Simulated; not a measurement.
# CH5FHfO2: single points with varied inputs

How do the results and run time of CH5FHfO2 respond when the settings are drawn wide?

Computed with an electronic-structure code, Gaussian basis. Level: the settings change from run to run.

1 further run of the same task is left out (for a known fault of the program). Runs told in other sessions of the task aren't counted.

## 1. The molecule

An earlier PBE0-D4 in a triple-zeta def2 set relaxation fixed the geometry. Hf takes a core potential in def2 sets; no spin-orbit term is included.

SMILES `[CH3][Hf]([OH])([OH])[F]`, 10 atoms, charge 0, spin multiplicity 1.

Atoms are counted from 1 here; the program's logs count them from 0.

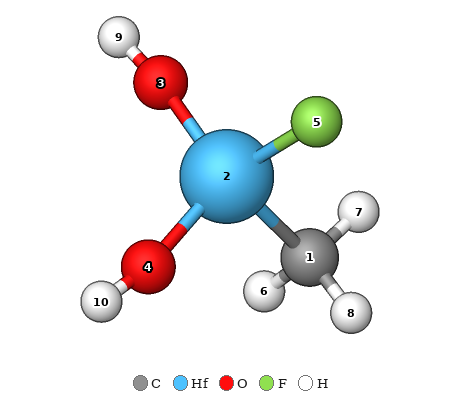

The structure; carbon grey, hafnium blue, oxygen red, fluorine green, hydrogen white; atoms are numbered from 1 in the order of the file.

## 2. RPBE/def2-TZVPD

Set apart from the defaults: D3(BJ) dispersion, the search for lower states set to light.

in.yaml

```yaml
crystal:
  periodic: [false, false, false]
  atoms:
    - {symbol: C, position_ang: [-1.003575, -0.219882, 1.198516]}
    - {symbol: Hf, position_ang: [0.132488, 0.304462, -0.639024]}
    - {symbol: O, position_ang: [1.689179, 1.244472, -0.033968]}
    - {symbol: O, position_ang: [0.483447, -1.359823, -1.521975]}
    - {symbol: F, position_ang: [-1.023614, 1.432125, -1.674675]}
    - {symbol: H, position_ang: [-0.418719, -0.863543, 1.864590]}
    - {symbol: H, position_ang: [-1.277923, 0.676389, 1.766248]}
    - {symbol: H, position_ang: [-1.929040, -0.754029, 0.955491]}
    - {symbol: H, position_ang: [2.542438, 1.638146, 0.112099]}
    - {symbol: H, position_ang: [0.805309, -2.098307, -2.027291]}
basis:
  gaussian: {orbitals: def2-TZVPD}
hamiltonian: {xc: {name: RPBE}, dispersion: d3bj}
scf: {lower_state_search: light}
```

Command:

```
dft run in.yaml --threads 4 --pin off --events-out ev --progress --plain --max-ram 10444MiB
```

Log:

```text
Functional definition: RPBE
  name "RPBE"
  cite "Hammer, Hansen & Nørskov, Phys. Rev. B 59, 7413 (1999) doi:10.1103/PhysRevB.59.7413"
  cite "Perdew, Burke & Ernzerhof, Phys. Rev. Lett. 77, 3865 (1996) doi:10.1103/PhysRevLett.77.3865"
  parameter kappa = 0.804
  parameter beta = 0.06672455060314922
  exchange = rpbe_x(kappa = kappa, mu = beta*pi^2/3)
  correlation = pbe_c(beta = beta)
1361 factors; their error is unknown
mean field evaluation 1: about -9222.1443 eV, gradient 1.2e2 eV
mean field evaluation 2: about -9072.5263 eV, gradient 2.8e2 eV
mean field evaluation 4: about -9245.3204 eV, gradient 2.8e1 eV
mean field evaluation 8: about -9247.0120 eV, gradient 3.4e-1 eV
mean field evaluation 16: about -9246.9906 eV, gradient 3.5e-4 eV
mean field -9246.99060020 eV, -339.8206367220 hartree, gradient 2.1e-5 eV, S^2 0.000000; 0 other end points of the search recorded, 0 dependent functions left out
reference -9246.99066604 eV, -339.8206391415 hartree; 24, 24 occupied and 221, 221 virtual orbitals, 1361 factors
Total energy: -9248.13046083 eV, -339.8625258275 hartree
```

Wall time 0.9 s (4 threads of AMD EPYC 9R45, shared host); peak memory 0.32 GiB.

## 3. B97M-V/def2-mTZVPP

Options: charge +1, multiplicity 2.

Edit in.yaml of step 2 so:

```diff
@@ -14,4 +14,6 @@
 basis:
-  gaussian: {orbitals: def2-TZVPD}
-hamiltonian: {xc: {name: RPBE}, dispersion: d3bj}
-scf: {lower_state_search: light}
+  gaussian: {orbitals: def2-mTZVPP}
+total_charge: 1
+magnetization: {spin_polarized: true, initial_magnetization: 1}
+hamiltonian: {xc: {name: B97M-V}}
+output: {forces: true}
```

Same command.

Log:

```text
Functional definition: B97M-V
  name "B97M-V"
  cite "Mardirossian & Head-Gordon, J. Chem. Phys. 142, 074111 (2015) doi:10.1063/1.4907719"
  cite "Becke, J. Chem. Phys. 107, 8554 (1997) doi:10.1063/1.475007"
  cite "Vydrov & Van Voorhis, J. Chem. Phys. 133, 244103 (2010) doi:10.1063/1.3521275"
  # Of w^i u^j: cxij and so on, Table III.
  parameter cx00 = 1.000
  parameter cx01 = 1.308
  parameter cx02 = 1.901
  parameter cx10 = 0.416
  parameter cx11 = 3.070
  parameter css00 = 1.000
  parameter css02 = -1.855
  parameter css10 = -5.668
  parameter css32 = -20.497
  parameter css42 = -20.364
  parameter cos00 = 1.000
  parameter cos01 = 1.573
  parameter cos03 = -6.298
  parameter cos10 = 2.535
  parameter cos32 = -6.427
  parameter b = 6.0
  parameter c = 0.01
  gx(w, u) = cx00 + cx01*u + cx02*u^2 + (cx10 + cx11*u)*w
  gss(w, u) = css00 + css02*u^2 + css10*w + (css32*w^3 + css42*w^4)*u^2
  gos(w, u) = cos00 + cos01*u + cos03*u^3 + cos10*w + cos32*w^3*u^2
  exchange = spin_sum(e_x_unif_s*gx(b97_w, b97_u_x))
  correlation = spin_sum(e_c_pw_mod_same_spin*gss(b97_w, b97_u_same))
      + integral(e_c_pw_mod_opposite_spin*gos(b97_w_opposite, b97_u_opposite)) + vv10(b, c)
1256 factors; their error is unknown
mean field evaluation 1: about -9205.3668 eV, gradient 9.2e1 eV
mean field evaluation 2: about -8962.7510 eV, gradient 2.4e2 eV
mean field evaluation 4: about -9226.0435 eV, gradient 3.6e1 eV
mean field evaluation 8: about -9233.4371 eV, gradient 6.7e-1 eV
mean field evaluation 16: about -9233.4252 eV, gradient 2.2e-2 eV
mean field evaluation 32: about -9233.2698 eV, gradient 1.4e0 eV
mean field -9233.42521217 eV, -339.3221179069 hartree, gradient 2.5e-5 eV, S^2 0.753628; 6 other end points of the search recorded, 0 dependent functions left out
the calculation of the forces begins
reference -9233.42526513 eV, -339.3221198530 hartree; 24, 23 occupied and 128, 129 virtual orbitals, 1256 factors
Total energy: -9233.42526513 eV, -339.3221198530 hartree
Atom 0 at    -1.003575    -0.219882     1.198516 Å, force    -2.714257    -1.046598     4.028929 eV/Å
Atom 1 at     0.132488     0.304462    -0.639024 Å, force     1.293881     0.548449    -2.011468 eV/Å
Atom 2 at     1.689179     1.244472    -0.033968 Å, force    -0.877516    -0.449954    -0.273078 eV/Å
Atom 3 at     0.483447    -1.359823    -1.521975 Å, force    -0.267158     0.866091     0.481848 eV/Å
Atom 4 at    -1.023614     1.432125    -1.674675 Å, force     0.545900    -0.537641     0.498841 eV/Å
Atom 5 at    -0.418719    -0.863543     1.864590 Å, force     0.855026     0.037005    -0.752340 eV/Å
Atom 6 at    -1.277923     0.676389     1.766248 Å, force     0.461217     0.537536    -0.738533 eV/Å
Atom 7 at    -1.929040    -0.754029     0.955491 Å, force     0.265179     0.107253    -0.982816 eV/Å
Atom 8 at     2.542438     1.638146     0.112099 Å, force     0.287364     0.115164    -0.041167 eV/Å
Atom 9 at     0.805309    -2.098307    -2.027291 Å, force     0.150363    -0.177306    -0.210218 eV/Å
Dipole moment:     0.080319    -0.555003     0.902010 e Å
```

Wall time 6.5 s (4 threads of AMD EPYC 9R45, shared host); peak memory 0.55 GiB.

Largest force 4.969 eV/Å, ⟨S²⟩ 0.754.

## 4. r2SCAN50/def2-SVPD

Edit in.yaml of step 3 so:

```diff
@@ -14,6 +14,4 @@
 basis:
-  gaussian: {orbitals: def2-mTZVPP}
-total_charge: 1
-magnetization: {spin_polarized: true, initial_magnetization: 1}
-hamiltonian: {xc: {name: B97M-V}}
+  gaussian: {orbitals: def2-SVPD}
+hamiltonian: {xc: {name: r2SCAN50}}
 output: {forces: true}
```

Same command.

Log:

```text
Functional definition: r2SCAN50
  name "r2SCAN50"
  cite "Bursch, Neugebauer, Ehlert & Grimme, J. Chem. Phys. 156, 134105 (2022) doi:10.1063/5.0086040"
  cite "Furness, Kaplan, Ning, Perdew & Sun, J. Phys. Chem. Lett. 11, 8208 (2020) doi:10.1021/acs.jpclett.0c02405"
  cite "Furness, Kaplan, Ning, Perdew & Sun, J. Phys. Chem. Lett. 11, 9248 (2020) doi:10.1021/acs.jpclett.0c03077"
  parent r2scan
  parameter a = 0.5
  parameter k0 = 0.174
  parameter k1 = 0.065
  parameter a1 = 4.9479
  exchange = (1 - a)*r2scan_x(k0 = k0, k1 = k1, a1 = a1) + a*exact_x
  correlation = r2scan_c
1580 factors; integrals over basis functions are off by at most 1.2e-3 eV
mean field evaluation 1: about -9217.0099 eV, gradient 8.1e1 eV
mean field evaluation 2: about -9209.9676 eV, gradient 1.0e2 eV
mean field evaluation 4: about -9228.7272 eV, gradient 2.5e0 eV
mean field evaluation 8: about -9228.9086 eV, gradient 2.2e-1 eV
mean field evaluation 16: about -9228.9087 eV, gradient 5.1e-5 eV
mean field -9228.90870408 eV, -339.1561392959 hartree, gradient 5.2e-5 eV, S^2 0.000000; 0 other end points of the search recorded, 0 dependent functions left out
the calculation of the forces begins
reference -9228.90871574 eV, -339.1561397244 hartree; 24, 24 occupied and 140, 140 virtual orbitals, 1580 factors
Total energy: -9228.90871574 eV, -339.1561397244 hartree
Atom 0 at    -1.003575    -0.219882     1.198516 Å, force     0.055710     0.025441    -0.088547 eV/Å
Atom 1 at     0.132488     0.304462    -0.639024 Å, force    -0.140770    -0.049237     0.200348 eV/Å
Atom 2 at     1.689179     1.244472    -0.033968 Å, force     0.569040     0.226327     0.071817 eV/Å
Atom 3 at     0.483447    -1.359823    -1.521975 Å, force     0.243505    -0.461480    -0.325570 eV/Å
Atom 4 at    -1.023614     1.432125    -1.674675 Å, force    -0.074635     0.068039    -0.058983 eV/Å
Atom 5 at    -0.418719    -0.863543     1.864590 Å, force    -0.034317     0.026999    -0.020980 eV/Å
Atom 6 at    -1.277923     0.676389     1.766248 Å, force     0.005373    -0.047709    -0.021596 eV/Å
Atom 7 at    -1.929040    -0.754029     0.955491 Å, force     0.039283     0.027685     0.021327 eV/Å
Atom 8 at     2.542438     1.638146     0.112099 Å, force    -0.466993    -0.193726    -0.053913 eV/Å
Atom 9 at     0.805309    -2.098307    -2.027291 Å, force    -0.196197     0.377662     0.276096 eV/Å
Dipole moment:     0.546148    -0.252160    -0.005824 e Å
```

Run time: 1.8 s. Hardware: 4 threads of AMD EPYC 9R45, shared host; peak memory 0.49 GiB.

Largest force 0.617 eV/Å, dipole 2.89 D.

## 5. RPA/def2-TZVPD

Set apart from the defaults: correlated electrons set to all.

Edit in.yaml of step 4 so:

```diff
@@ -14,4 +14,4 @@
 basis:
-  gaussian: {orbitals: def2-SVPD}
-hamiltonian: {xc: {name: r2SCAN50}}
-output: {forces: true}
+  gaussian: {orbitals: def2-TZVPD}
+hamiltonian: {xc: {name: PBE}}
+correlation: {method: rpa, electrons: all}
```

The command is unchanged.

Log:

```text
Functional definition: PBE
  name "PBE"
  cite "Perdew, Burke & Ernzerhof, Phys. Rev. Lett. 77, 3865 (1996) doi:10.1103/PhysRevLett.77.3865"
  parent pbe
  parameter kappa = 0.804
  parameter beta = 0.06672455060314922
  exchange = pbe_x(kappa = kappa, mu = beta*pi^2/3)
  correlation = pbe_c(beta = beta)
1744 factors; integrals over basis functions are off by at most 1.0e-3 eV
mean field evaluation 1: about -9212.4125 eV, gradient 1.2e2 eV
mean field evaluation 2: about -9212.4112 eV, gradient 1.2e2 eV
mean field evaluation 4: about -9231.4165 eV, gradient 5.1e1 eV
mean field evaluation 8: about -9238.2025 eV, gradient 2.0e0 eV
mean field evaluation 16: about -9238.2082 eV, gradient 1.4e-3 eV
mean field evaluation 32: about -9162.6348 eV, gradient 1.1e2 eV
mean field -9238.20823940 eV, -339.4978909155 hartree, gradient 5.5e-6 eV, S^2 0.000000; 0 other end points of the search recorded, 0 dependent functions left out
reference -9189.54212928 eV, -337.7094443557 hartree; 24, 24 occupied and 221, 221 virtual orbitals, 1744 factors
Total energy: -9243.10300116 eV, -339.6777700923 hartree
```

It took 3 s on 4 threads of AMD EPYC 9R45, shared host; peak memory 0.8 GiB.

## 6. LC-wPBE/def2-mTZVPP

Edit in.yaml of step 5 so:

```diff
@@ -14,4 +14,4 @@
 basis:
-  gaussian: {orbitals: def2-TZVPD}
-hamiltonian: {xc: {name: PBE}}
-correlation: {method: rpa, electrons: all}
+  gaussian: {orbitals: def2-mTZVPP}
+hamiltonian: {xc: {name: LC-wPBE}}
+output: {forces: true}
```

Same command.

Log:

```text
Functional definition: LC-wPBE
  name "LC-wPBE"
  cite "Vydrov & Scuseria, J. Chem. Phys. 125, 234109 (2006) doi:10.1063/1.2409292"
  cite "Heyd & Scuseria, J. Chem. Phys. 120, 7274 (2004) doi:10.1063/1.1668634"
  cite "Ernzerhof & Perdew, J. Chem. Phys. 109, 3313 (1998) doi:10.1063/1.476928"
  cite "Perdew, Burke & Ernzerhof, Phys. Rev. Lett. 77, 3865 (1996) doi:10.1103/PhysRevLett.77.3865"
  parent pbe
  parameter omega = 0.4/bohr
  exchange = pbe_x_sr(omega) + exact_x_lr(omega)
  correlation = pbe_c
1256 factors; their error is unknown
503 factors; integrals over basis functions are off by at most 2.4e-5 eV
mean field evaluation 1: about -9229.3915 eV, gradient 8.6e1 eV
mean field evaluation 2: about -9224.2004 eV, gradient 1.1e2 eV
mean field evaluation 4: about -9241.3176 eV, gradient 2.5e0 eV
mean field evaluation 8: about -9241.3332 eV, gradient 1.4e-1 eV
mean field evaluation 16: about -9241.3210 eV, gradient 5.6e-5 eV
mean field -9241.32102914 eV, -339.6122838286 hartree, gradient 1.2e-5 eV, S^2 0.000000; 0 other end points of the search recorded, 0 dependent functions left out
the calculation of the forces begins
reference -9241.32102915 eV, -339.6122838288 hartree; 24, 24 occupied and 128, 128 virtual orbitals, 1256 factors
Total energy: -9241.32102915 eV, -339.6122838288 hartree
Atom 0 at    -1.003575    -0.219882     1.198516 Å, force     0.025561     0.018941    -0.052739 eV/Å
Atom 1 at     0.132488     0.304462    -0.639024 Å, force    -0.192159    -0.034225     0.214580 eV/Å
Atom 2 at     1.689179     1.244472    -0.033968 Å, force     0.179805     0.146048     0.086034 eV/Å
Atom 3 at     0.483447    -1.359823    -1.521975 Å, force     0.013823    -0.214455    -0.118748 eV/Å
Atom 4 at    -1.023614     1.432125    -1.674675 Å, force    -0.098692     0.118626    -0.127520 eV/Å
Atom 5 at    -0.418719    -0.863543     1.864590 Å, force    -0.049784     0.023324    -0.001911 eV/Å
Atom 6 at    -1.277923     0.676389     1.766248 Å, force    -0.006931    -0.059981     0.002451 eV/Å
Atom 7 at    -1.929040    -0.754029     0.955491 Å, force     0.029617     0.020830     0.048433 eV/Å
Atom 8 at     2.542438     1.638146     0.112099 Å, force     0.053457    -0.000798    -0.019787 eV/Å
Atom 9 at     0.805309    -2.098307    -2.027291 Å, force     0.045303    -0.018312    -0.030792 eV/Å
Dipole moment:     0.561271    -0.227842    -0.060501 e Å
```

Run time: 0.85 s. Hardware: 4 threads of AMD EPYC 9R45, shared host; peak memory 0.26 GiB.

Largest force 0.290 eV/Å, dipole 2.92 D.

## 7. B3LYP5/x2c-TZVPPall

Set apart from the defaults: the search for lower states set to full.

Edit in.yaml of step 6 so:

```diff
@@ -14,4 +14,5 @@
 basis:
-  gaussian: {orbitals: def2-mTZVPP}
-hamiltonian: {xc: {name: LC-wPBE}}
+  gaussian: {orbitals: x2c-TZVPPall}
+hamiltonian: {xc: {name: B3LYP5}}
+scf: {lower_state_search: full}
 output: {forces: true}
```

Launched as before.

Log:

```text
Functional definition: B3LYP5
  name "B3LYP5"
  cite "Stephens, Devlin, Chabalowski & Frisch, J. Phys. Chem. 98, 11623 (1994) doi:10.1021/j100096a001"
  cite "Becke, Phys. Rev. A 38, 3098 (1988) doi:10.1103/PhysRevA.38.3098"
  cite "Lee, Yang & Parr, Phys. Rev. B 37, 785 (1988) doi:10.1103/PhysRevB.37.785"
  cite "Vosko, Wilk & Nusair, Can. J. Phys. 58, 1200 (1980) doi:10.1139/p80-159"
  parameter a0 = 0.2
  parameter ax = 0.72
  parameter ac = 0.81
  exchange = (1 - a0 - ax)*slater_x + ax*b88_x + a0*exact_x
  correlation = (1 - ac)*vwn5_c + ac*lyp_c
1869 factors; their error is unknown
mean field evaluation 1: about -418276.7313 eV, gradient 1.2e2 eV
mean field evaluation 2: about -418195.3453 eV, gradient 2.4e2 eV
mean field evaluation 4: about -418298.3731 eV, gradient 1.5e1 eV
mean field evaluation 8: about -418298.7423 eV, gradient 3.3e-1 eV
mean field evaluation 16: about -418299.1132 eV, gradient 4.7e-3 eV
mean field evaluation 32: about -418228.1357 eV, gradient 9.4e1 eV
mean field evaluation 64: about -418298.7423 eV, gradient 2.5e-1 eV
mean field -418299.11316892 eV, -15372.2088756354 hartree, gradient 5.6e-5 eV, S^2 0.000000; 3 other end points of the search recorded, 0 dependent functions left out
the calculation of the forces begins
reference -418299.11350262 eV, -15372.2088878986 hartree; 54, 54 occupied and 237, 237 virtual orbitals, 1869 factors
Total energy: -418299.11350262 eV, -15372.2088878986 hartree
Relativity: scalar
Atom 0 at    -1.003575    -0.219882     1.198516 Å, force    -0.013257     0.002752     0.006826 eV/Å
Atom 1 at     0.132488     0.304462    -0.639024 Å, force     0.034047    -0.029669     0.022981 eV/Å
Atom 2 at     1.689179     1.244472    -0.033968 Å, force    -0.105619    -0.039925    -0.012582 eV/Å
Atom 3 at     0.483447    -1.359823    -1.521975 Å, force    -0.047690     0.086189     0.059655 eV/Å
Atom 4 at    -1.023614     1.432125    -1.674675 Å, force     0.001208    -0.006231     0.009641 eV/Å
Atom 5 at    -0.418719    -0.863543     1.864590 Å, force    -0.020635     0.025328    -0.029131 eV/Å
Atom 6 at    -1.277923     0.676389     1.766248 Å, force     0.011764    -0.036157    -0.025903 eV/Å
Atom 7 at    -1.929040    -0.754029     0.955491 Å, force     0.038561     0.023644     0.008080 eV/Å
Atom 8 at     2.542438     1.638146     0.112099 Å, force     0.067922     0.024557     0.001832 eV/Å
Atom 9 at     0.805309    -2.098307    -2.027291 Å, force     0.033699    -0.050489    -0.041398 eV/Å
Dipole moment:     0.545507    -0.239537    -0.027333 e Å
```

Run time: 8.5 s. Hardware: 4 threads of AMD EPYC 9R45, shared host; peak memory 1.5 GiB.

Largest force 0.115 eV/Å, dipole 2.86 D.

## 8. B97M-V/def2-mTZVPP

Edit in.yaml of step 7 so:

```diff
@@ -14,5 +14,3 @@
 basis:
-  gaussian: {orbitals: x2c-TZVPPall}
-hamiltonian: {xc: {name: B3LYP5}}
-scf: {lower_state_search: full}
-output: {forces: true}
+  gaussian: {orbitals: def2-mTZVPP}
+hamiltonian: {xc: {name: B97M-V}}
```

Same command.

Log:

```text
Functional definition: B97M-V
  name "B97M-V"
  cite "Mardirossian & Head-Gordon, J. Chem. Phys. 142, 074111 (2015) doi:10.1063/1.4907719"
  cite "Becke, J. Chem. Phys. 107, 8554 (1997) doi:10.1063/1.475007"
  cite "Vydrov & Van Voorhis, J. Chem. Phys. 133, 244103 (2010) doi:10.1063/1.3521275"
  # Of w^i u^j: cxij and so on, Table III.
  parameter cx00 = 1.000
  parameter cx01 = 1.308
  parameter cx02 = 1.901
  parameter cx10 = 0.416
  parameter cx11 = 3.070
  parameter css00 = 1.000
  parameter css02 = -1.855
  parameter css10 = -5.668
  parameter css32 = -20.497
  parameter css42 = -20.364
  parameter cos00 = 1.000
  parameter cos01 = 1.573
  parameter cos03 = -6.298
  parameter cos10 = 2.535
  parameter cos32 = -6.427
  parameter b = 6.0
  parameter c = 0.01
  gx(w, u) = cx00 + cx01*u + cx02*u^2 + (cx10 + cx11*u)*w
  gss(w, u) = css00 + css02*u^2 + css10*w + (css32*w^3 + css42*w^4)*u^2
  gos(w, u) = cos00 + cos01*u + cos03*u^3 + cos10*w + cos32*w^3*u^2
  exchange = spin_sum(e_x_unif_s*gx(b97_w, b97_u_x))
  correlation = spin_sum(e_c_pw_mod_same_spin*gss(b97_w, b97_u_same))
      + integral(e_c_pw_mod_opposite_spin*gos(b97_w_opposite, b97_u_opposite)) + vv10(b, c)
1256 factors; their error is unknown
mean field evaluation 1: about -9223.3703 eV, gradient 1.1e2 eV
mean field evaluation 2: about -9134.0739 eV, gradient 2.3e2 eV
mean field evaluation 4: about -9242.6879 eV, gradient 1.6e1 eV
mean field evaluation 8: about -9243.2301 eV, gradient 9.8e-2 eV
mean field evaluation 16: about -9243.2176 eV, gradient 7.2e-5 eV
mean field -9243.21757725 eV, -339.6819806859 hartree, gradient 7.3e-5 eV, S^2 0.000000; 0 other end points of the search recorded, 0 dependent functions left out
reference -9243.21763398 eV, -339.6819827708 hartree; 24, 24 occupied and 128, 128 virtual orbitals, 1256 factors
Total energy: -9243.21763398 eV, -339.6819827708 hartree
```

Run time: 1.9 s. Hardware: 4 threads of AMD EPYC 9R45, shared host; peak memory 0.31 GiB.

## 9. The runs in one table

```csv
level,charge,multiplicity,geometry,functions,energy (eV),time
RPBE/def2-TZVPD,0,1,relaxed,245,-9248.130,0.9 s
B97M-V/def2-mTZVPP,1,2,relaxed,152,-9233.425,6.5 s
r2SCAN50/def2-SVPD,0,1,relaxed,164,-9228.909,1.8 s
RPA/def2-TZVPD,0,1,relaxed,245,-9243.103,3 s
LC-wPBE/def2-mTZVPP,0,1,relaxed,152,-9241.321,0.85 s
B3LYP5/x2c-TZVPPall,0,1,relaxed,291,-418299.114,8.5 s
B97M-V/def2-mTZVPP,0,1,relaxed,152,-9243.218,1.9 s
```

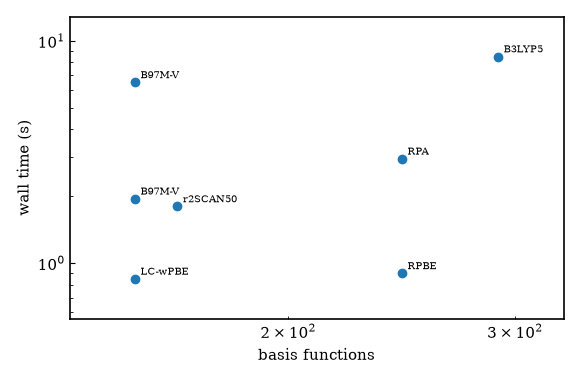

Wall time against the number of basis functions (shared host).

## 10. Summary of results

| quantity | value |
| --- | --- |
| runs | 7 |
| quickest | LC-wPBE/def2-mTZVPP, 0.85 s |
| slowest | B3LYP5/x2c-TZVPPall, 8.5 s |
| spread of total energies, same state and geometry | 409070.2 eV |
| dipole, same state and geometry | 2.86 to 2.92 D |

What this shows: Run time spans a factor of 10, from LC-wPBE/def2-mTZVPP to B3LYP5/x2c-TZVPPall. The jobs differ in tasks and options as well as level. Total energies at one charge and spin differ by 409070 eV between levels, so only differences within one level mean anything. Some of these runs are scalar-relativistic and others not, which shifts the totals of all-electron atoms past neon by several eV an atom and more; core potentials, where a basis has them, take the core out of the total altogether. At the PBE0-D4/def2-TZVP geometry and in the same state, the sound runs without point charges leave forces up to 0.62 eV/Å (r2SCAN50/def2-SVPD). At that geometry and state the dipole changes by 2 % between the lowest and highest value.
